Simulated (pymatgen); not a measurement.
# How thermal motion changes the powder pattern of KCHO₂

KCHO₂ in the orthorhombic space group Cmcm, with a = 5.931 Å, b = 6.951 Å and c = 7.052 Å (computed by DFT). The lines were computed for Cu Kα radiation (1.5418 Å) by kinematic theory, once with the atoms at rest and then with B factors that average 1.26 Å², 2.52 Å² and 5.05 Å². Each pattern is scaled to its strongest line; the right panel compares each line with its height for atoms at rest, relative to the line at the lowest angle.

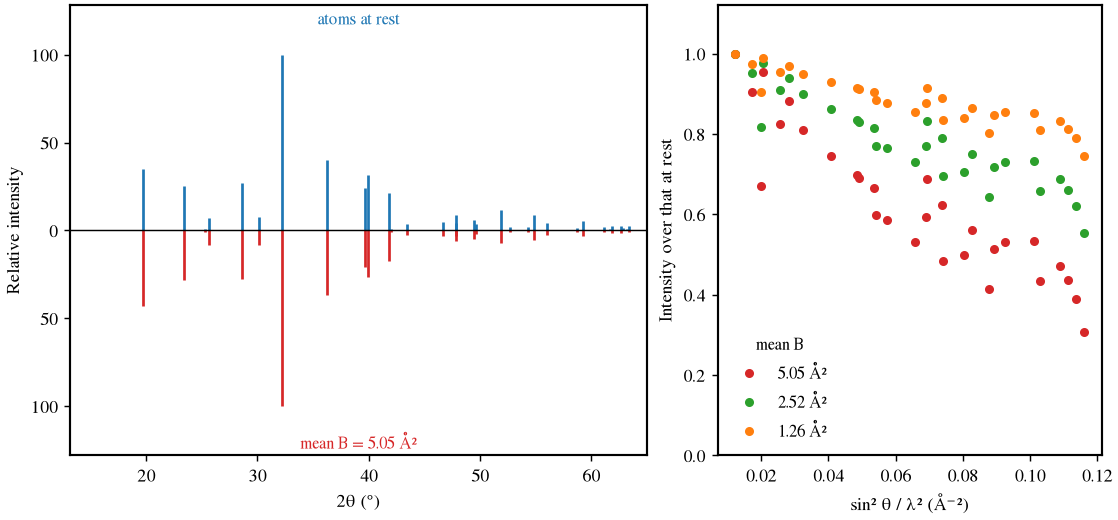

Thermal motion leaves every line where it is and weakens it by exp(−2B sin² θ/λ²), the more the higher the angle. (241) at 63.43°, the line at the highest angle that all runs share, keeps 31 % of its intensity when B averages 5.05 Å², measured against (110) at 19.68°. The formula with that mean B gives 35 %. The difference comes from the atoms' unlike B factors, which weigh differently in each line. The run says nothing on whether this crystal structure is the stable one.

What the underlying runs cost (pymatgen, X-ray powder pattern, KHCO2): 4 runs, 1.3 to 1.4 s each, on 1 thread of Arm Neoverse V2, shared host.
